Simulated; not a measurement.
Single-point calculation, with input and output: TiB

System: TiB (2 atoms in the cell).
Method: DFT PBE, scalar-relativistic, plane waves, PAW, no spin polarisation.

The structure derives from an entry of the Crystallography Open Database. It belongs to a series of runs on one base structure; here: the base's level on the hybrids' mesh.

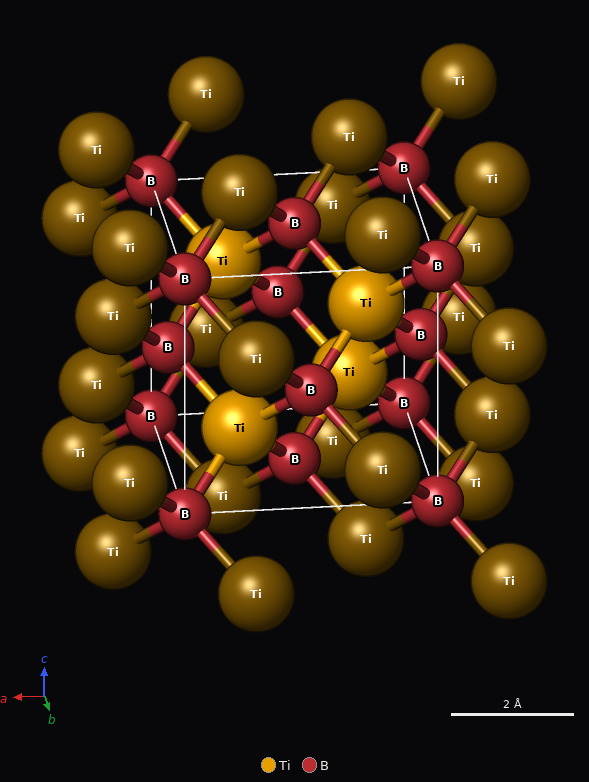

Fig. 1: The structure as given in the input (ball-and-stick view of the cell 4 times as large as that of the calculation, set on its symmetry axes, seen at an oblique angle; neighbours outside the cell are drawn fainter). An atom can appear more than once, as a periodic image.

## Input file
```yaml
crystal:
  lattice:
    - [0.0, 2.1010010345, 2.1010010345]
    - [2.1010010345, 0.0, 2.1010010345]
    - [2.1010010345, 2.1010010345, 0.0]
  atoms:
    - { symbol: Ti, position: [0.75, 0.75, 0.75] }
    - { symbol: B, position: [0.0, 0.0, 0.0] }
basis:
  ecutwfc: 420
  ecutrho_ratio: 4
kpoints:
  mp_grid: { grid: [8, 8, 8] }
hamiltonian:
  xc: pbe
scf:
  occupations: { method: gaussian, width: 0.05 }
output:
  forces: true
  stress: true
  eigenvalues: true
  populations: true
  write_density: true
  write_potential: true
  elf: true
  volumetric_format: npy
```

Machine: 4 threads of Arm Neoverse V1, 24 GiB of memory available, shared host.

Launched with:
```bash
dft run input.yaml --threads 4 --pin off --max-ram 8192MiB --backend cpu --events-out ev --progress --plain --runs-dir out
```

## Log
```
Engine: dft, aarch64-unknown-linux-gnu
Pseudopotentials: kind: paw
Pseudopotential: Ti, paw, valence charge 12, recommended cutoff 420 eV (normal), Ti.paw
Pseudopotential: B, paw, valence charge 3, recommended cutoff 420 eV (normal), B.paw
Functional definition: PBE
  parameter kappa = 0.804
  parameter beta = 0.06672455060314922
  exchange = pbe_x(kappa = kappa, mu = beta*pi^2/3)
  correlation = pbe_c(beta = beta)
Crystal: 2 atoms, lattice volume = 18.549 Å³
Basis set: ecut = 420 eV, 339 PW (Γ), exchange–correlation on 40×40×40 points (8 copies of the dense FFT grid, shifted against one another)
Bands: 12, of which v1, the nominal top of the filled ones, is band 8 counted from 1 (7 counted from 0)
Symmetry: 24 space group operations
Space group: F-43m (ITA 216), of the structure as read, at distance tolerance 2.6e-5 Å
k-points: 29 of 512 (time reversal used)
Non-local potential: Ti, projectors of the file, l = 0: 3, l = 1: 2, l = 2: 3, l = 3: 1
Non-local potential: B, projectors of the file, l = 0: 2, l = 1: 2, l = 2: 1
PAW form: soft (Blöchl's): semilocal exchange-correlation on the pseudo side does not see the compensation charge
PAW one-centre angular grid: Ti, 590 points (default); XC on 64 Gauss nodes
PAW one-centre angular grid: B, 110 points (default); XC on 64 Gauss nodes
Initial density: superposition of atomic densities (neutral atoms: chi_scale 0, normalization atom), corrected by the library's trained network
Initial wavefunctions: pseudopotential atomic-orbital guess
Functional: x = pbe(κ = 0.804, μ = 0.2195149727645171), c = pbe(β = 0.06672455060314922)
SCF iter   1: F=—  HF=-2651.073734 eV  |F-HF|=—  |Δ(HF+E_count)|=         —  Δρ=9.27e-3  dr2=1.64e-2  ethr=1.77e-3  ⟨swp⟩=4.7  Hψ=1718  notcnv=0
preconditioner: auto → none  [insulator: Δε(μ)=0.126 eV  Ē_g=8.009 eV  σ=0.050 eV  W_gap=0.61  n_scr=8 (ndim 8)  ℏωp=22.8 eV  f_vac=0.000  D(μ)=2.16/eV (n_scr^D=26)  ε∞_Penn≈9.1]
SCF iter   2: F=—  HF=-2651.071173 eV  |F-HF|=—  |Δ(HF+E_count)|=   2.56e-3  Δρ=3.65e-3  dr2=2.27e-3  ethr=1.09e-4  ⟨swp⟩=2.0  Hψ=679  notcnv=0  defer=12
SCF iter   3: F=—  HF=-2651.071105 eV  |F-HF|=—  |Δ(HF+E_count)|=   6.86e-5  Δρ=4.52e-4  dr2=2.54e-5  ethr=1.52e-5  ⟨swp⟩=2.1  Hψ=400  notcnv=0  defer=12
SCF iter   4: F=—  HF=-2651.071130 eV  |F-HF|=—  |Δ(HF+E_count)|=   2.49e-5  Δρ=5.74e-5  dr2=2.35e-7  ethr=1.69e-7  ⟨swp⟩=2.2  Hψ=448  notcnv=0  defer=12
iter 5 did not close the SCF: its close was put off for the readings that it lacked (scf_convergence_deferred on its scf_iter line)
SCF iter   5: F=-2651.071130 eV  HF=-2651.071130 eV  |F-HF|=1.02e-9  |Δ(HF+E_count)|=   2.07e-7  Δρ=3.80e-6  dr2=8.09e-10  ethr=1.57e-9  ⟨swp⟩=2.1  Hψ=444  notcnv=0  defer=12
SCF iter   6: F=-2651.071130 eV  HF=-2651.071130 eV  |F-HF|=8.19e-12  |Δ(HF+E_count)|=   1.54e-9  Δρ=4.27e-7  dr2=2.41e-11  ethr=5.39e-12  ⟨swp⟩=5.7  Hψ=1847  notcnv=0
SCF 1 converged in 6 iterations: F = -2651.071130 eV  dr2 = 2.41e-11
  greatest PAW one-centre occupation: 0.999 electrons in one spin orbital (limit 2), on the Ti atom at site 0 (counted from 0), in its partial waves of l = 0
```

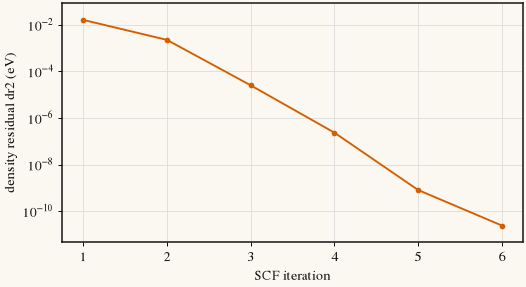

Fig. 2: Convergence of the self-consistent field: density residual dr2 against the SCF iteration. The residual falls at every step.

```
SCF converged after 6 iterations
Free energy (F): -2651.071130 eV
Harris-Foulkes:  -2651.071130 eV  (|F-HF|=8.19e-12)
Internal energy: -2651.068417 eV  (E = F + TS)
E sigma→0 (E₀):  -2651.069774 eV
Entropy (-TS):   -0.002713 eV (-1.356 meV/atom)
Fermi energy:    15.216046 eV
--- Per-component energies (eV) ---
  E_band       = -87.248349
  E_kinetic    = 343.311020
  E_local      = -799.288506  (includes V_loc(G=0)·N_el)
  E_nonlocal   = 26.784361
  E_hartree    = 344.873851
  E_xc         = -135.332558
  E_vxc        = -167.696304  (∫ρ·V_xc dr)
  E_paw        = -1130.543206  (= ΣΔE_a)
  E_vpaw       = -180.106669  (= ΣTr[D̂ρ^β])
  E_aug_tail   = 0.000109  (compensation charges beyond the density's cutoff)
  E_ewald      = -1300.873488
  E_smearing   = -0.002713  (= −TS)
  E_closure    = 0.000000  (closes the sum)
  Σ components = -2651.071130   (vs F -2651.071130, Δ=0.00e0)
--- Forces (eV/Å), atoms counted from 1 ---
  atom   1  Ti     0.00000000    -0.00000000     0.00000000
  atom   2  B     -0.00000000     0.00000000     0.00000000
  max |Σ_I F_I| component: 5.18e-16 eV/Å
--- Stress (GPa, compression-positive) ---
      119.894135       0.000000      -0.000000
        0.000000     119.894135       0.000000
       -0.000000       0.000000     119.894135
  P = ⅓ Tr σ = 119.8941 GPa (1198.941 kbar)
--- Band table (eV; the first three rows and the last of 29) ---
  k-point 0: bands = ["-39.4587", "-15.5986", "-15.5986", "-15.5986", "6.3857", "13.3791", "13.3791", "13.3791", "18.6166", "18.6166", "27.5693", "28.0888"]
  k-point 1: bands = ["-39.4414", "-15.7188", "-15.6159", "-15.6159", "6.8149", "13.2054", "13.5647", "13.5647", "18.4583", "18.4583", "27.0670", "28.1500"]
  k-point 2: bands = ["-39.3994", "-16.0018", "-15.6574", "-15.6574", "7.9337", "12.8674", "13.9188", "13.9188", "18.4099", "18.4099", "24.9007", "27.6542"]
  k-point 28: bands = ["-39.3001", "-16.1366", "-16.0897", "-15.9186", "11.1875", "11.9006", "15.1831", "15.4452", "17.5790", "19.1398", "21.2622", "22.7441"]
--- Löwdin populations: 2 sites ---
  site symbol       q [e]
     0     Ti     11.4382
     1      B      3.5364
  spilling = 0.001692 (of n_electrons = 15.000000)
```

## File populations.tsv
```
# site	symbol	l	j	q
# orbitals = lowdin
# n_electrons = 15.000000
# spilling = 0.001692
0	Ti	0_3S	-	1.689149
0	Ti	0_4S	-	0.557175
0	Ti	1_3P	-	5.864408
0	Ti	2_3D	-	3.327511
1	B	0_2S	-	1.032726
1	B	1_2P	-	2.503657
```

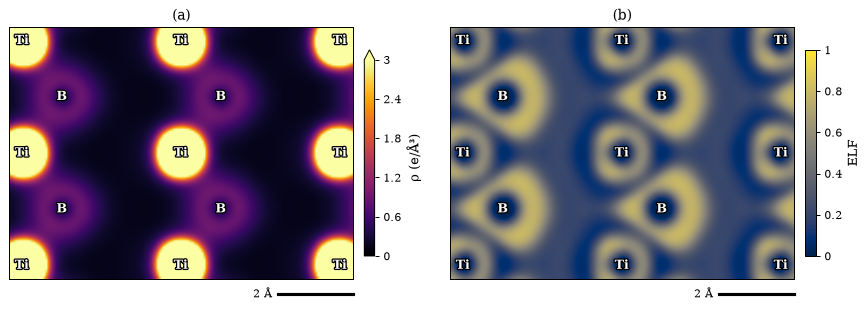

Fig. 3: (a) valence charge density (pseudo); (b) ELF on the (011) plane of the conventional cell. Atoms in the plane: Ti and B. Ti–B (1.82 Å): ρ is about 0.98 e/Å³ halfway, with its minimum of 0.87 e/Å³ about 1.0 Å from Ti; the ELF peaks at about 0.60 in the valence shell of B, 0.6 Å from its nucleus, and drops to about 0.35 between the two atoms. Away from the nuclei the density in this plane falls to 0.13 e/Å³ at its lowest. The strong features right at Ti lie inside the PAW spheres (semicore, d or f shells) and say nothing about bonding. The fields are those of the smooth PAW valence density.

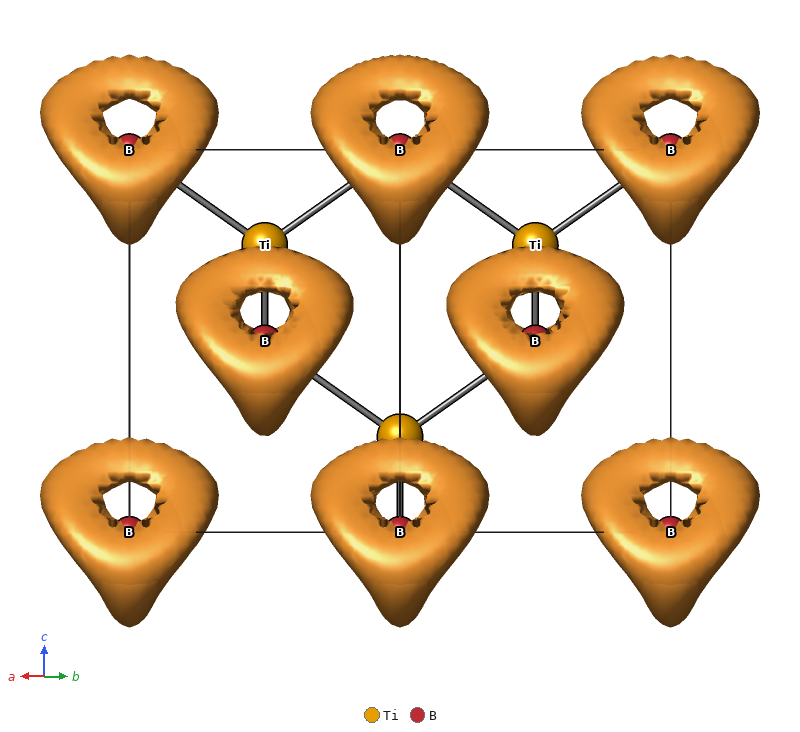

Fig. 4: Isosurface of the electron localisation function at 0.65 (orange), seen along [110]. Only the valence region is drawn (cores and ρ < 0.01 e/Å³ removed). Sticks mark near contacts. The outline is the cell set on symmetry axes. Profiles from the grid: Ti–B (1.82 Å): the ELF peaks at about 0.60 in the valence shell of B, 0.6 Å from its nucleus, and drops to about 0.35 between the two atoms.

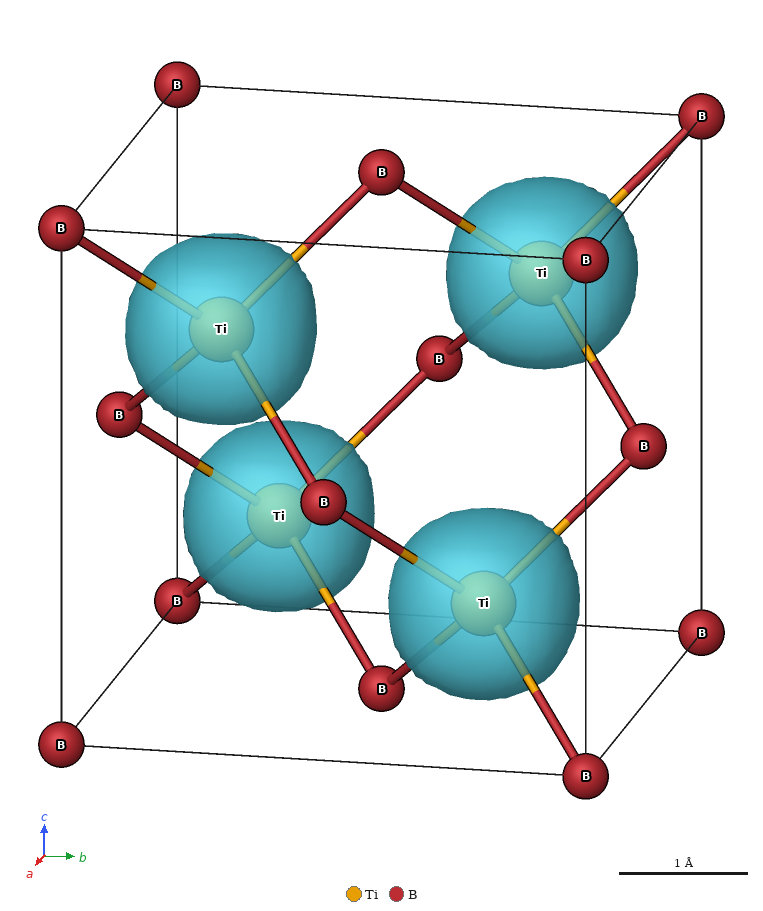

Fig. 5: Isosurface of the valence pseudo-density at 1.5 e/Å³ (cyan), seen slightly off an axis. Sticks mark near contacts. The outline is the cell set on symmetry axes. At this value the density breaks into separate islands; it holds about 50 % of the electrons treated as valence (semicore included). It is pinched off along the Ti–B (1.82 Å) contacts. On the grid the lowest density along these lines, outside the cores, is 0.87 e/Å³ (Ti–B, 1.82 Å).

## Key numbers

| quantity | value |
| --- | --- |
| outcome | converged |
| space group (tolerance 0.01 Å) | F-43m (216) |
| electrons treated | 15 |
| free energy | −2651.0711 eV |
| Fermi energy | 15.216 eV |
| gap on the k-point mesh | none (metallic) |
| pressure | 119.89 GPa |
| largest force (length of the vector) | under 0.001 eV/Å |
| peak memory | 0.28 GiB |

## Remarks

The cell is under a pressure of 120 GPa at this level, so it is not at its equilibrium volume.

Cost: the PBE single point behind this (2 atoms in its input) took 0.47 s on 4 threads of Arm Neoverse V1. The machine was shared, and the program was a development build.
